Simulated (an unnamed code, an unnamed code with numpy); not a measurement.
# SnSe2: Seebeck coefficient, 300 K against p-type doping, fitted and tested on a withheld row

System: SnSe2, 1 Sn and 2 Se in the cell, space group P-3m1. Cell as run: a = 3.818, b = 3.818, c = 6.156 Å, angles 90.0, 90.0, 120.0°, 3 atoms. From the study “Carriers in SnSe2”.

Method: DFT PBEsol, scalar-relativistic, plane waves, PAW (unnamed code). Settings shared by all rows: cutoff 420 eV. Semilocal functionals usually give gaps that are too small, and light masses that are too light along with them. Spin–orbit coupling is left out, which can shift and split bands of the heavier elements. If the crystal is layered, the relaxed spacing and all that follows from it lack the dispersion forces that bind the layers.

Boltzmann transport in rigid bands with a constant relaxation time, without phonon drag. Mean of the diagonal.

The table, with one value held back:

```csv
p-type doping (cm⁻³),"Seebeck coefficient, 300 K (μV/K)"
1.000e17,816.3
1.000e18,?
3.000e18,559.3
1.000e19,456.6
3.000e19,364.8
1.000e20,269.7
3.000e20,191.3
1.000e21,111.4
```

**Question.** Choose a law, fit it, and give the withheld Seebeck coefficient, 300 K (p-type doping = 1.000e18 cm⁻³).

**Law.** For a non-degenerate semiconductor the Seebeck coefficient moves by (k/e) ln 10 = 198 μV/K for each decade of carriers, a straight line in log10 n. Only rows with |S| over 200 μV/K (a picked bound, near the onset of degeneracy) and past any maximum of |S| are used. In symbols, S = c0 + c1 log10 n, with Seebeck coefficient, 300 K in μV/K.

**Fit.** Least squares on 5 rows: the means are 18.7908 for log10 n and 493.34 for the value; the sums about the means are Sxx = 5.28223 and Sxy = -965.371. So c1 = Sxy/Sxx = -182.758 and c0 = 493.34 − c1 × 18.7908 = 3927.51.

```csv
p-type doping (cm⁻³),log10 n,computed,fit,computed − fit
1.000e17,17,816.3,820.62,-4.32
3.000e18,18.477,559.3,550.69,8.61
1.000e19,19,456.6,455.11,1.49
3.000e19,19.477,364.8,367.93,-3.13
1.000e20,20,269.7,272.35,-2.65
```

The slope is -183 μV/K a decade, 92 % of the non-degenerate 198.

**Prediction.** At p-type doping = 1.000e18 cm⁻³, log10 n = 18, so the law predicts 637.87 μV/K. The computed value is 653.3 μV/K, 15.43 above the prediction (2.4 % of it). The row lies between fitted rows, so this is an interpolation. The miss is 3.3 times the rms residual of the fit, 4.73.

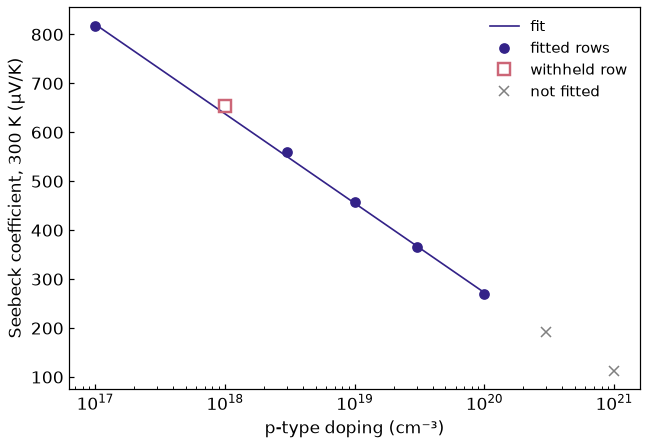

The rows, the fitted law and the withheld row.

Wall times in the study that this comes from, which may hold more runs than are used here (unnamed code, PBEsol, SnSe2, 3 atoms, cutoff 420 eV), all on 1 × NVIDIA GB200 with 16 threads of Arm Neoverse V2, shared host:

| run | k-mesh | dense mesh | runs | wall time |
| --- | --- | --- | --- | --- |
| SCF | 6×6×4 | – | 1 | 2.1 s |
| cell relaxation | 9×9×6 | – | 1 | 4.6 s |
| cell relaxation | 12×12×6 | – | 2 | 2.9 to 3.9 s each |
| SCF, dense-mesh levels and bands, from a saved state | 12×12×6 | 18×18×8 | 1 | 3.1 s |
| SCF and states at listed k-points, from a saved state | 12×12×6 | – | 3 | 1.6 to 2.3 s each |

[Launcher and loader lines and one remark on files are left out of these logs.]

[Logs are printed without paths, hosts, clocks, repeated set-up lines and the standing remarks that a program may print on its own settings, such as how far it seeks lower states.]

[Hosts, paths, dates, database ids (printed as entryN), source tags and the programs' standing remarks are cut or masked in the printed files.]
